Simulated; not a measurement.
System: GdSi2Rh2, space group I4/mmm.

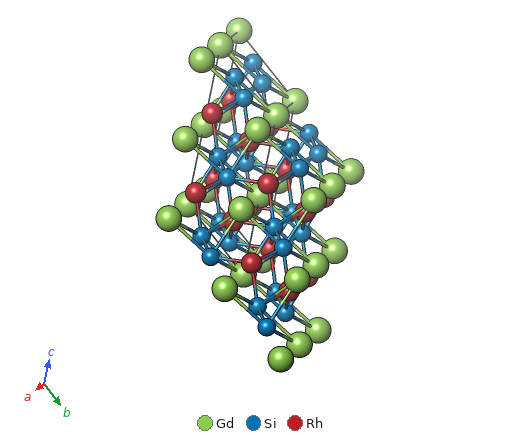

The structure (gadolinium green, silicon blue, rhodium red). Bonds to atoms that aren't drawn are left out. 2×2×1 cells are drawn. Some periodic images of atoms are drawn too.

```yaml
crystal:
  lattice:
    - [-2.02712, 2.02712, 5.00637]
    - [2.02712, -2.02712, 5.00637]
    - [4.05424, 4.05424, -10.01274]
  atoms:
    - { symbol: Gd, position: [0.00000, 0.00000, 0.00000] }
    - { symbol: Gd, position: [0.00000, 0.00000, 0.50000] }
    - { symbol: Si, position: [0.62313, 0.62313, 0.00000] }
    - { symbol: Si, position: [0.62313, 0.62313, 0.50000] }
    - { symbol: Si, position: [0.37687, 0.37687, 0.00000] }
    - { symbol: Si, position: [0.37687, 0.37687, 0.50000] }
    - { symbol: Rh, position: [0.75000, 0.25000, 0.25000] }
    - { symbol: Rh, position: [0.75000, 0.25000, 0.75000] }
    - { symbol: Rh, position: [0.25000, 0.75000, 0.25000] }
    - { symbol: Rh, position: [0.25000, 0.75000, 0.75000] }
```

Level of theory: PBEsol with U = 6 eV on Gd f; plane-wave spin-polarised DFT, collinear, default PAW files, self-consistent single point. Run with cutoff 420 eV, 14×14×7 k-mesh, Fermi-Dirac occupations, smearing width 0.05 eV, initial order antiferro q=(0,0,1/2) +-, supercell matrix ([1, 0, 0], [0, 1, 0], [0, 0, 2]), starting moments 7 -7 0 0 0 0 0 0 0 0 μB. Functional: PBEsol with U = 6 eV on Gd f. The cell is a computed entry of a database, at its computed volume; whether it is the phase that this substance takes at low temperature was not checked, so the results belong to this structure alone. The 4f shell is half filled, so it carries no orbital moment to first order.

Q: What does the calculation give for the site moment?

By Hund's rule a half-filled 4f shell holds seven parallel spins, so Gd carries about 7 μB. Opposed moments of equal size cancel, so the cell has no net moment. Symmetry leaves 3 kinds of site among the 10 atoms, and equivalent atoms carry values of equal size. Of the site moment by atom, the largest in size is 7.11 μB, on Gd1.

Site moment by atom:

```csv
atom,site moment (μB)
Gd1,7.11
Gd2,-7.11
Si3,0.00
Si4,0.00
Si5,0.00
Si6,0.00
Rh7,0.00
Rh8,0.00
Rh9,0.00
Rh10,0.00
```

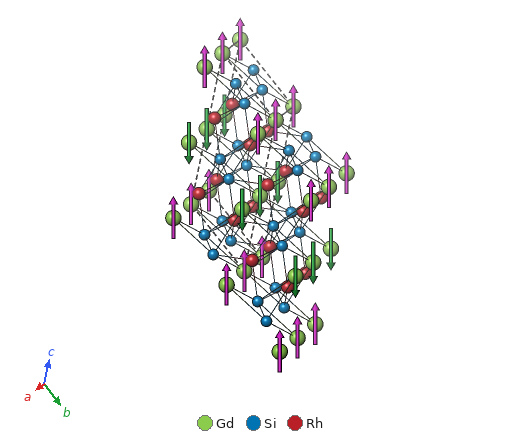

Site moment as arrows, the longest 7.11 μB. Up and down stand for the sign. Arrows give size and sign along the axis of quantisation, drawn up and down the page. The two directions have two colours.

Measured cost: 2.3 min on 4 threads of Arm Neoverse V1, shared host (SCF, PBEsol+U, spin-polarised, GdSi2Rh2, 10 atoms, k-mesh 14×14×7, cutoff 420 eV).

[Logs and program files are shortened in this print: banners, set-up blocks, solver, clock and traceback lines can be left out without a mark of their own.]

[Logs are printed without paths, hosts, clocks, repeated set-up lines and the standing remarks that a program may print on its own settings, such as how far it seeks lower states.]

[Hosts, paths, dates, database ids (printed as entryN), source tags and the programs' standing remarks are cut or masked in the printed files.]

[Where a cell is said to come from a database of computed structures, the database is the Materials Project.]
